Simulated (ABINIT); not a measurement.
**Positron calculation of Pb (part 1 of 2)**

Pb (Fm-3m, 1 atom in the cell), computed with Kohn-Sham DFT of a periodic cell, LDA, JTH PAW LDA v2.0, no spin polarisation (ABINIT 10.8.3).

The structure derives from an entry of the Crystallography Open Database.

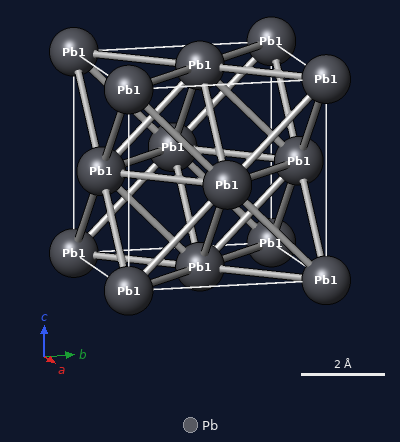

Fig. 1: The input geometry (ball-and-stick view of the cell 4 times as large as that of the calculation, set on its symmetry axes, seen slightly off an axis; atoms are numbered from 1 in the order of the input). Near neighbours in the crystal (not all of them lie inside the picture): Pb has 12 Pb at 3.50 Å.

Key numbers:

```csv
quantity,value
outcome,converged
space group (tolerance 0.01 Å),Fm-3m (225)
electrons treated,14
free energy,−1670.4740 eV
positron lifetime (one of the program's estimates),212.3 ps
Fermi energy,7.280 eV
gap on the k-point mesh,none (metallic)
pressure,−3.42 GPa
largest force (length of the vector),under 0.001 eV/Å
hardware,"1 thread of Arm Neoverse V1, 24 GiB of memory available, shared host"
```

Notes:

Points of doubt noted for this run: PAW basis incomplete for positron. Spin–orbit coupling is left out, which matters for Pb.

Input file:
```
ndtset 2

pp_dirpath "./"
pseudos "Pb.LDA_PW-JTH.xml"

acell 3*1.0 Angstrom
rprim
     0.0000000000     2.4750200000     2.4750200000
     2.4750200000     0.0000000000     2.4750200000
     2.4750200000     2.4750200000     0.0000000000
ntypat 1
znucl 82
natom 1
typat 1
xred
            0.0            0.0            0.0

ecut 12.0
pawecutdg 24.0

ixc 7

nstep 80

iomode 3
prteig 0
prtebands 0
prtwf 0

kptopt1 1
ngkpt1 6 6 6
nshiftk1 1
shiftk1 0.0 0.0 0.0
nband1 11
occopt1 4
tsmear1 0.00367493
tolvrs1 1.0e-10
prtden1 1

positron2 1
ixcpositron2 3
getden2 1
kptopt2 0
nkpt2 1
kpt2 0.0 0.0 0.0
nband2 1
occopt2 2
occ2 1.0
posocc2 1.0
toldfe2 1.0e-9
optforces2 0
optstress2 0
prtden2 0
```

Command:
```bash
abinit run.abi > log 2>&1
```

What the program printed:
```
.Version 10.8.3 of ABINIT
 DATASET    1 : space group Fm -3 m (#225); Bravais cF (face-center cubic)
================================================================================
 Values of the parameters that define the memory need for DATASET  1.
     intxc =       0    ionmov =       0      iscf =      17    lmnmax =      18
     lnmax =       6     mgfft =      24  mpssoang =       3    mqgrid =    3001
     natom =       1  nloc_mem =       2    nspden =       1   nspinor =       1
    nsppol =       1      nsym =      48    n1xccc =       1    ntypat =       1
    occopt =       4   xclevel =       1
       mpw =         419          nfft =       13824          nkpt =          16
 PAW method is used; the additional fine FFT grid is defined by:
   mgfftf=        30    nfftf =     27000
================================================================================
================================================================================

 DATASET    2 : space group Fm -3 m (#225); Bravais cF (face-center cubic)
================================================================================
 Values of the parameters that define the memory need for DATASET  2.
     intxc =       0    ionmov =       0      iscf =      17    lmnmax =      18
     lnmax =       6     mgfft =      24  mpssoang =       3    mqgrid =    3001
     natom =       1  nloc_mem =       2    nspden =       1   nspinor =       1
    nsppol =       1      nsym =      48    n1xccc =       1    ntypat =       1
    occopt =       2   xclevel =       1
       mpw =         206          nfft =       13824          nkpt =           1
 PAW method is used; the additional fine FFT grid is defined by:
   mgfftf=        30    nfftf =     27000
================================================================================
================================================================================

--------------------------------------------------------------------------------
------------- Echo of variables that govern the present computation ------------
--------------------------------------------------------------------------------
 -outvars: echo values of preprocessed input variables --------
            acell      1.8897261259E+00  1.8897261259E+00  1.8897261259E+00 Bohr
              amu      2.07200000E+02
             ecut      1.20000000E+01 Hartree
           getden1          0
           getden2          1
              ixc           7
      ixcpositron1          1
      ixcpositron2          3
           jdtset        1    2
           kptopt1          1
           kptopt2          0
         kptrlatt        6    0    0      0    6    0      0    0    6
          kptrlen1     3.96865940E+01
          kptrlen2     3.00000000E+01
            natom           1
            nband1         11
            nband2          1
           ndtset           2
            ngfft          24      24      24
          ngfftdg          30      30      30
             nkpt1         16
             nkpt2          1
            nstep          80
             nsym          48
           ntypat           1
           occopt1          4
           occopt2          2
        optforces1          2
        optforces2          0
        optstress1          1
        optstress2          0
        pawecutdg      2.40000000E+01 Hartree
         positron1          0
         positron2          1
           prtden1          1
           prtden2          0
        prtebands           0
           prteig           0
            prtwf           0
            rprim      0.0000000000E+00  2.4750200000E+00  2.4750200000E+00
                       2.4750200000E+00  0.0000000000E+00  2.4750200000E+00
                       2.4750200000E+00  2.4750200000E+00  0.0000000000E+00
           shiftk1     0.00000000E+00  0.00000000E+00  0.00000000E+00
           shiftk2     5.00000000E-01  5.00000000E-01  5.00000000E-01
          spgroup         225
           toldfe1     0.00000000E+00 Hartree
           toldfe2     1.00000000E-09 Hartree
           tolvrs1     1.00000000E-10
           tolvrs2     0.00000000E+00
           tsmear1     3.67493000E-03 Hartree
           tsmear2     1.00000000E-02 Hartree
            typat      1
           useylm           1
            znucl       82.00000

================================================================================

 chkinp: Checking input parameters for consistency, jdtset=   1.

 chkinp: Checking input parameters for consistency, jdtset=   2.

================================================================================
== DATASET  1 ==================================================================

--- !DatasetInfo
iteration_state: {dtset: 1, }
dimensions: {natom: 1, nkpt: 16, mband: 11, nsppol: 1, nspinor: 1, nspden: 1, mpw: 419, }
cutoff_energies: {ecut:  12.0, pawecutdg:  24.0, }
electrons: {nelect:   1.40000000E+01, charge:   0.00000000E+00, occopt:   4.00000000E+00, tsmear:   3.67493000E-03, }
meta: {optdriver: 0, ionmov: 0, optcell: 0, iscf: 17, paral_kgb: 0, }
...

 Exchange-correlation functional for the present dataset will be:
  LDA: Perdew-Wang 92 LSD fit to Ceperley-Alder data - ixc=7
  J.P.Perdew and Y.Wang, PRB 45, 13244 (1992)

 Real(R)+Recip(G) space primitive vectors, cartesian coordinates (Bohr,Bohr^-1):
 R(1)=  0.0000000  4.6771100  4.6771100  G(1)= -0.1069036  0.1069036  0.1069036
 R(2)=  4.6771100  0.0000000  4.6771100  G(2)=  0.1069036 -0.1069036  0.1069036
 R(3)=  4.6771100  4.6771100  0.0000000  G(3)=  0.1069036  0.1069036 -0.1069036
 Unit cell volume ucvol=  2.0462691E+02 bohr^3
 Angles (23,13,12)=  6.00000000E+01  6.00000000E+01  6.00000000E+01 degrees

 Coarse grid specifications (used for wave-functions):

 getcut: wavevector=  0.0000  0.0000  0.0000  ngfft=  24  24  24
         ecut(hartree)=     12.000   => boxcut(ratio)=   2.32682

 getcut : COMMENT -
  Note that boxcut > 2.2 ; recall that boxcut=Gcut(box)/Gcut(sphere) = 2
  is sufficient for exact treatment of convolution.
  Such a large boxcut is a waste : you could raise ecut
  e.g. ecut=   16.242283 Hartrees makes boxcut=2

 Fine grid specifications (used for densities):

 getcut: wavevector=  0.0000  0.0000  0.0000  ngfft=  30  30  30
         ecut(hartree)=     24.000   => boxcut(ratio)=   2.05892

--- Pseudopotential description ------------------------------------------------
- pspini: atom type   1  psp file is ./Pb.LDA_PW-JTH.xml
 Pseudopotential format is: paw10
 basis_size (lnmax)=  6 (lmn_size= 18), orbitals=   0   0   1   1   2   2
 Spheres core radius: rc_sph= 2.40264019
 Shapefunction is BESSEL type: shapef(r,l)=aa(1,l)*jl(q(1,l)*r)+aa(2,l)*jl(q(2,l)*r)
 Radius for shape functions =  2.00872932
 Compensation charge density is not taken into account in XC energy/potential

   3.08399934E+02                                ecore*ucvol(ha*bohr**3)
--------------------------------------------------------------------------------

================================================================================

--- !BeginCycle
iteration_state: {dtset: 1, }
solver: {iscf: 17, nstep: 80, nline: 4, wfoptalg: 10, }
tolerances: {tolvrs: 1.00E-10, }
...

     iter   Etot(hartree)      deltaE(h)  residm     nres2
 ETOT  1  -61.037108702911    -6.104E+01 1.374E+00 2.708E-01
 ETOT  2  -61.388936785854    -3.518E-01 1.321E-01 9.167E-02
 ETOT  3  -61.388792769843     1.440E-04 4.245E-02 1.789E-02
 ETOT  4  -61.388803087158    -1.032E-05 2.852E-02 4.230E-03
 ETOT  5  -61.388785648173     1.744E-05 4.902E-03 4.158E-05
 ETOT  6  -61.388786699085    -1.051E-06 1.937E-03 4.241E-05
 ETOT  7  -61.388786670449     2.864E-08 1.674E-03 3.068E-06
 ETOT  8  -61.388786742548    -7.210E-08 2.570E-04 4.684E-07
 ETOT  9  -61.388786746759    -4.211E-09 2.239E-04 1.923E-08
 ETOT 10  -61.388786747275    -5.157E-10 4.891E-05 6.642E-09
 ETOT 11  -61.388786747228     4.746E-11 1.836E-05 4.286E-11

 At SCF step   11       nres2   =  4.29E-11 < tolvrs=  1.00E-10 =>converged.

 Cartesian components of stress tensor (hartree/bohr^3)
  sigma(1 1)=  1.16324193E-04  sigma(3 2)=  0.00000000E+00
  sigma(2 2)=  1.16324193E-04  sigma(3 1)=  0.00000000E+00
  sigma(3 3)=  1.16324193E-04  sigma(2 1)=  0.00000000E+00

--- !ResultsGS
iteration_state: {dtset: 1, }
comment   : Summary of ground state results
lattice_vectors:
- [  0.0000000,   4.6771100,   4.6771100, ]
- [  4.6771100,   0.0000000,   4.6771100, ]
- [  4.6771100,   4.6771100,   0.0000000, ]
lattice_lengths: [   6.61443,    6.61443,    6.61443, ]
lattice_angles: [ 60.000,  60.000,  60.000, ] # degrees, (23, 13, 12)
lattice_volume:   2.0462691E+02
convergence: {deltae:  4.746E-11, res2:  4.286E-11, residm:  1.836E-05, diffor: null, }
etotal    :  -6.13887867E+01
entropy   :   0.00000000E+00
fermie    :   2.67540728E-01
cartesian_stress_tensor: # hartree/bohr^3
- [  1.16324193E-04,   0.00000000E+00,   0.00000000E+00, ]
- [  0.00000000E+00,   1.16324193E-04,   0.00000000E+00, ]
- [  0.00000000E+00,   0.00000000E+00,   1.16324193E-04, ]
pressure_GPa:  -3.4224E+00
xred      :
- [  0.0000E+00,   0.0000E+00,   0.0000E+00, Pb]
cartesian_forces: # hartree/bohr
- [ -0.00000000E+00,  -0.00000000E+00,  -0.00000000E+00, ]
force_length_stats: {min:   0.00000000E+00, max:   0.00000000E+00, mean:   0.00000000E+00, }
...

 Integrated electronic density in atomic spheres:
 ------------------------------------------------
 Atom  Sphere_radius  Integrated_density
    1        2.40264         11.40710581

================================================================================

 ----iterations are completed or convergence reached----

 Mean square residual over all n,k,spin=   13.440E-08; max=  18.362E-06
 reduced coordinates (array xred) for    1 atoms
       0.000000000000      0.000000000000      0.000000000000
 rms dE/dt=  0.0000E+00; max dE/dt=  0.0000E+00; dE/dt below (all hartree)
    1       0.000000000000      0.000000000000      0.000000000000

 cartesian coordinates (angstrom) at end:
    1      0.00000000000000     0.00000000000000     0.00000000000000

 cartesian forces (hartree/bohr) at end:
    1     -0.00000000000000    -0.00000000000000    -0.00000000000000
 frms,max,avg= 0.0000000E+00 0.0000000E+00   0.000E+00  0.000E+00  0.000E+00 h/b

 cartesian forces (eV/Angstrom) at end:
    1     -0.00000000000000    -0.00000000000000    -0.00000000000000
 frms,max,avg= 0.0000000E+00 0.0000000E+00   0.000E+00  0.000E+00  0.000E+00 e/A
 length scales=  1.889726125908  1.889726125908  1.889726125908 bohr
              =  1.000000000000  1.000000000000  1.000000000000 angstroms
 Fermi (or HOMO) energy (hartree) =   0.26754   Average Vxc (hartree)=  -0.35279
 Eigenvalues (hartree) for nkpt=  16  k points:
 kpt#   1, nband= 11, wtk=  0.00463, kpt=  0.0000  0.0000  0.0000 (reduced coord)
  -0.35861   -0.35861   -0.35861   -0.35359   -0.35359   -0.16977    0.53280    0.53280
   0.53280    0.62785    0.68220
      occupation numbers for kpt#   1
   2.00000    2.00000    2.00000    2.00000    2.00000    2.00000    0.00000    0.00000
   0.00000    0.00000    0.00000
 prteigrs : prtvol=0 or 1, do not print more k-points.
```
